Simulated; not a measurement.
# P_B in BP (F-43m), charge 0, part 2 of 2

How does the lattice of BP (F-43m) respond to P_B at charge 0, and which states lie at the filling edge? The model is a cell of 64 host atoms with 1 B taken out and 1 P put in.

Plane-wave PAW DFT, LDA; relaxation and single points of a defect supercell.

So far: Set-up; Relaxing the atoms, LDA.

## (3) Single point

Level of this step: plane-wave PAW DFT, LDA; single point of a neutral defect supercell on the structure relaxed with LDA.

The relaxed structure is kept and the sampling changed to a 2×2×2 shifted mesh. This run also reports how far each state near the gap is spread.

The sampling is now a 2×2×2 shifted mesh.

File q0.point/input.yaml:

```yaml
crystal:
  checkpoint: "../q0.relax_smeared.run"
  host: checkpoint
basis:
  ecutwfc: 420
  xc_grid: 2
hamiltonian:
  xc: lda
kpoints:
  mp_grid: { grid: [2, 2, 2], shift: [0.5, 0.5, 0.5] }
scf:
  occupations: { method: fermi_dirac, width: 0.01 }
  max_iter: 100
output:
  forces: true
  eigenvalues: true
  charged_corrections:
    epsilon: 9.31
    static_epsilon: 9.42
    defect_position: [0.5, 0.5, 0.5]
  eigenstates: { localisation: true }
  populations: true
  band_densities: [{ bands: [v1, v1] }, { bands: [c1, c1] }]
  write_density: true
  write_potential: true
  volumetric_format: npy
  elf: true
checkpoint:
  write: "../q0.point.run"
  compress: false
  write_wavefunctions: false
  write_every: 100000
```

Run with:

```
> dft run input.yaml --threads 4 --pin off --max-ram 9420MiB --backend cpu --events-out ev --progress --plain --runs-dir out
```

Numbers of over 12 decimals in the logs are rounded to 6 here.

The program printed:

```text
[...]
Warning: the atoms were moved onto the symmetric positions of the space group found under crystal.symmetry.tolerance 1.0e-5 (fractional; [...]
Warning: at least one further symmetry operation maps every atom of the structure, as the run holds it, onto an atom to within 2.17e-5 (fractional), and is not used: no operation is sought that the atoms, as the run holds them, miss by more than 2.00e-5, [...]
crystal.checkpoint: the structure is that of <dir>, a `relax` run, at its step 6: its result, under lda at a charge of 0 e; 64 atoms read, 0 with a starting moment; no density is read with it (checkpoint.read); crystal.structure_sha256 for this input is
[...]
Crystal: 64 atoms, lattice volume = 724.535 Å³
Basis set: ecut = 420 eV, 14147 PW (Γ), exchange–correlation on 128×128×128 points (8 copies of the dense FFT grid, shifted against one another)
Bands: 193, of which v1, the nominal top of the filled ones, is band 129 counted from 1 (128 counted from 0)
Symmetry: 2 space group operations
[...]
k-points: 3 of 8 (time reversal used)
[...]
SCF iter   1: F=—  HF=-28625.238166 eV  |F-HF|=—  |Δ(HF+E_count)|=         —  Δρ=6.76e-3  dr2=3.98e-1  ethr=1.77e-3  ⟨swp⟩=8.0  Hψ=2937  notcnv=0  defer=76
[...]
SCF iter   7: F=-28625.113322 eV  HF=-28625.113322 eV  |F-HF|=1.41e-8  |Δ(HF+E_count)|=   7.95e-8  Δρ=1.47e-6  dr2=2.30e-8  ethr=3.88e-11  ⟨swp⟩=21.0  Hψ=5272  notcnv=0
SCF 1 converged in 7 iterations: F = -28625.113322 eV  dr2 = 2.30e-8
[...]
SCF converged after 7 iterations
Free energy (F): -28625.113322 eV
[...]
Internal energy: -28625.113322 eV  (E = F + TS)
E sigma→0 (E₀):  -28625.113322 eV
Fermi energy:    10.906016 eV
[...]
--- Forces (eV/Å), atoms counted from 1 ---
  atom   1  B      0.00014551    -0.00024727    -0.00014551
  atom   2  B     -0.00267596    -0.02365920     0.02294600
  [... 5 atoms left out ...]
  atom   8  P      0.19509930     0.19574517    -0.19509930
  [... 18 atoms left out ...]
  atom  27  B     -0.03456239     0.03467029     0.05420213
  [... 3 atoms left out ...]
  atom  31  P      0.19494562    -0.19605365     0.19387452
  [... 10 atoms left out ...]
  atom  42  B     -0.05420213     0.03467029     0.03456239
  [... 1 atom left out ...]
  atom  44  B      0.03481449    -0.05236783     0.03462649
  [... 1 atom left out ...]
  atom  46  P     -0.19387452    -0.19605365    -0.19494562
  [... 6 atoms left out ...]
  atom  53  P     -0.19638231     0.19675883     0.19638231
  [... 3 atoms left out ...]
  atom  57  P      0.00022198     0.00003556    -0.00022198
  atom  58  B      0.05325648     0.03508955    -0.03532666
  atom  59  B      0.03532666     0.03508955    -0.05325648
  [... 5 atoms left out ...]
  max |Σ_I F_I| component: 1.86e-6 eV/Å
--- Band table (eV) ---
[...]
[... further k-points left out ...]
--- Löwdin populations: 64 sites ---
  site symbol       q [e]
     0      B      3.7181
     1      B      3.7095
  [... 5 atoms left out ...]
     7      P      4.2923
  [... 18 atoms left out ...]
    26      B      3.7260
  [... 3 atoms left out ...]
    30      P      4.2923
  [... 10 atoms left out ...]
    41      B      3.7260
  [... 1 atom left out ...]
    43      B      3.7260
  [... 1 atom left out ...]
    45      P      4.2923
  [... 6 atoms left out ...]
    52      P      4.2923
  [... 3 atoms left out ...]
    56      P      4.8449
    57      B      3.7260
    58      B      3.7260
  [... 5 atoms left out ...]
  spilling = 0.009194 (of n_electrons = 258.000000)
--- Band densities, each state counted as filled ---
  window                                       electrons  max residual (eV)  cut levels
  bands: [v1, v1]                               2.000000             2.5e-9           0
  bands: [c1, c1]                               2.000000             6.3e-5           3
```

Run time: 52 s. Hardware: 4 threads of Arm Neoverse N1, shared host; peak memory 2 GiB; 3.4 min of CPU time.

In the SCF lines HF is the Harris–Foulkes energy and dr2 the Hartree energy of the density residual, in eV; the loop may stop once dr2 is under the threshold and the program's other checks hold. Hψ counts applications of the Hamiltonian.

Under LDA at a 2×2×2 shifted mesh the largest force component on this structure is 0.20 eV/Å, so it isn't at rest in these settings.

From eigenstates.tsv, first k-point; energies on the run's zero. The participation number counts the atoms that a state is spread over, of 64; bands count from 0.

| spin | band | energy (eV) | occupation | participation | largest share on | share |
| --- | --- | --- | --- | --- | --- | --- |
| both | 123 | 8.431 | 2.00 | 55.1 | B1 | 0.03 |
| both | 124 | 8.431 | 2.00 | 55.1 | B1 | 0.03 |
| both | 125 | 8.452 | 2.00 | 53.8 | B9 | 0.03 |
| both | 126 | 9.143 | 2.00 | 62.9 | B9 | 0.02 |
| both | 127 | 9.143 | 2.00 | 62.9 | B17 | 0.02 |
| both | 128 | 10.689 | 2.00 | 34.9 | P57 | 0.07 |
| both | 129 | 11.130 | 0.00 | 52.7 | P57 | 0.06 |
| both | 130 | 11.130 | 0.00 | 52.7 | P57 | 0.06 |
| both | 131 | 11.487 | 0.00 | 45.1 | P8 | 0.07 |
| both | 132 | 11.548 | 0.00 | 50.2 | P57 | 0.06 |
| both | 133 | 11.548 | 0.00 | 50.2 | P57 | 0.06 |

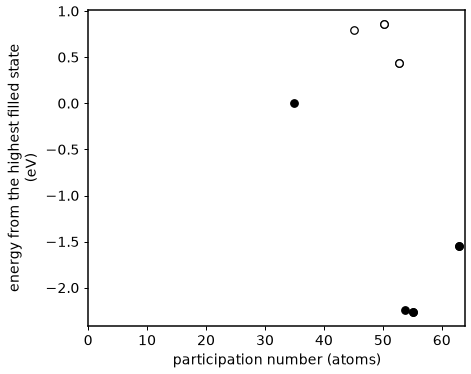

States next to the filling edge at the first k-point: energy against spread. Filled marks are occupied, open marks empty.

Under LDA at the first k-point of a 2×2×2 shifted mesh, the highest filled state is spread over 35 of 64 atoms, and the lowest empty one, 0.44 eV above it, is spread over 53 of 64 atoms.

Löwdin populations of the atoms near the centre, and their excess over far atoms of the same element, which can also hold differences between inequivalent host sites (the log counts sites from 0):

| atom | distance from the centre (Å) | electrons | excess |
| --- | --- | --- | --- |
| P57 | 0.00 | 4.845 | 0.625 |
| P46 | 2.20 | 4.292 | 0.072 |
| P31 | 2.20 | 4.292 | 0.072 |
| P53 | 2.21 | 4.292 | 0.072 |
| P8 | 2.21 | 4.292 | 0.072 |
| B59 | 3.21 | 3.726 | 0.009 |
| B42 | 3.21 | 3.726 | 0.009 |
| B58 | 3.21 | 3.726 | 0.009 |

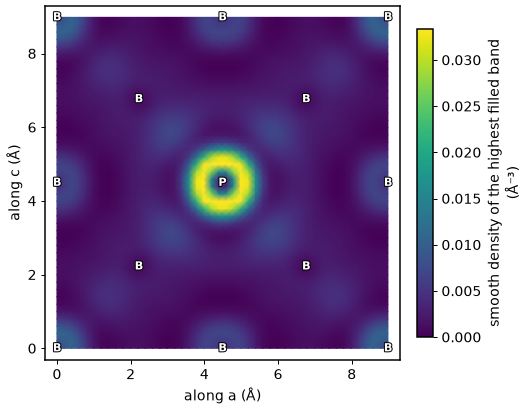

Smooth density of the highest filled band in the ac plane at fractional y = 0.500, through the centre, with atoms of B and P within 0.45 Å of it.

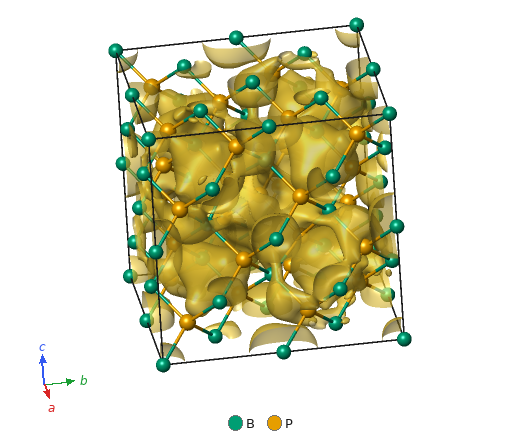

Surface of smooth density of the highest filled band = 0.0023 Å⁻³, which holds about 70 % of the integral of its size. Bonds to atoms that aren't drawn are left out.

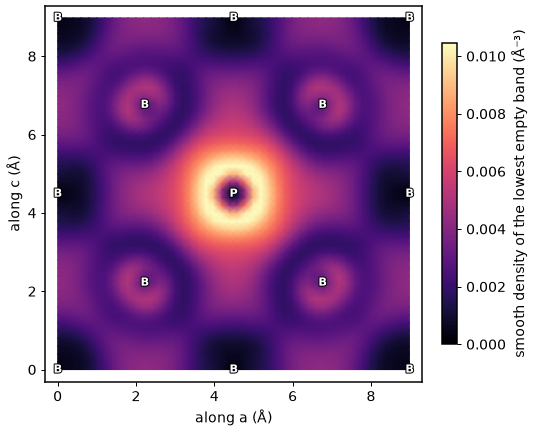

Smooth density of the lowest empty band in the ac plane at fractional y = 0.500, through the centre, with atoms of B and P within 0.45 Å of it.

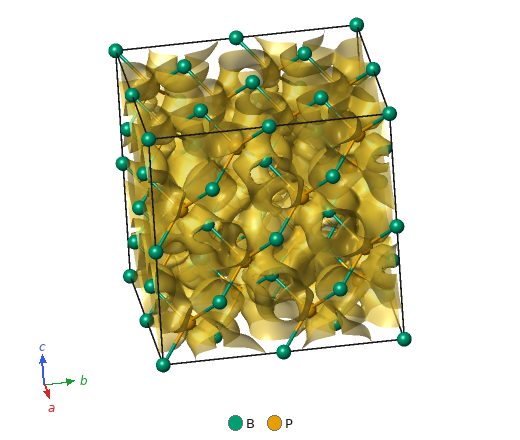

Surface of smooth density of the lowest empty band = 0.0024 Å⁻³, which holds about 70 % of the integral of its size. Bonds to atoms that aren't drawn are left out.

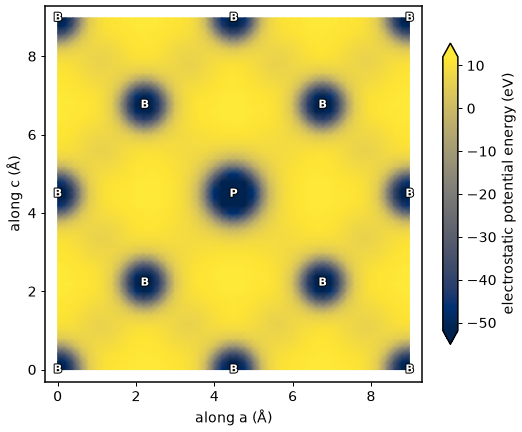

Electrostatic potential energy in the ac plane at fractional y = 0.500, through the centre, with atoms of B and P within 0.45 Å of it. With pseudopotentials it is smooth inside the atoms' cores, unlike the true potential.

From the caveats of place-levels on the LDA run of this state at a 2×2×2 shifted mesh, each cut to its opening words:

- charge 0: its alignment with the host at atomic sites is doubtful: the mean over the far sites moves by -0.0993 eV from their farther parts to their nearer, more than [...]

## (4) Results

| Quantity | Value |
| --- | --- |
| charge | 0 |
| total moment | none, the run has no spin polarisation |
| energy gained in the first finished relaxation of this state as set up | 4.11 eV, from the randomly displaced start |
| largest displacement from the ideal sites | 0.26 Å |
| neighbours of P57 | P 2.20, P 2.20, P 2.20, P 2.20, B 3.21, B 3.21, B 3.21, B 3.21, B 3.21, B 3.21, B 3.21, B 3.21, B 3.21, B 3.21 Å |
| move of P57 off its site | 0.00 Å |
| highest filled state at the first k-point | spread over 35 of 64 atoms |
| lowest empty state at the first k-point | 0.44 eV above it, spread over 53 of 64 atoms |

In words: At charge 0 the cell relaxes by 4.11 eV from its start (a figure that depends in part on that start) in its first finished relaxation; after the last one (LDA) atoms stand up to 0.26 Å from the ideal sites; at the first k-point the highest filled state is spread over 35 of 64 atoms and the lowest empty one lies 0.44 eV above it. place-levels (LDA) holds charge 0 at 0 μB (lowest) and 2 μB (0.33 eV over the lowest), and puts (+1/0) at 0.88 eV above the valence top, with a gap of 1.14 eV. The energy fell by 4.115 eV from the randomly displaced start; against the sites as typed, P53 ends farthest off, by 0.26 Å, once the mean shift is taken out. Keep in mind: the images are only 9.0 Å apart; LDA makes the gap too small and tends to spread out bound carriers; force components of up to 0.20 eV/Å remain in a run at the final settings.

[Logs are printed without paths, hosts, clocks, repeated set-up lines and the standing remarks that a program may print on its own settings, such as how far it seeks lower states.]

[Hosts, paths, dates, database ids (printed as entryN), source tags and the programs' standing remarks are cut or masked in the printed files.]

[A defect's name tells the site on which it was built; relaxed atoms can leave that site.]

[For some hosts the program warned that the k-mesh of the response run may be too coarse for force constants and the static dielectric constant; such warnings are not shown here.]
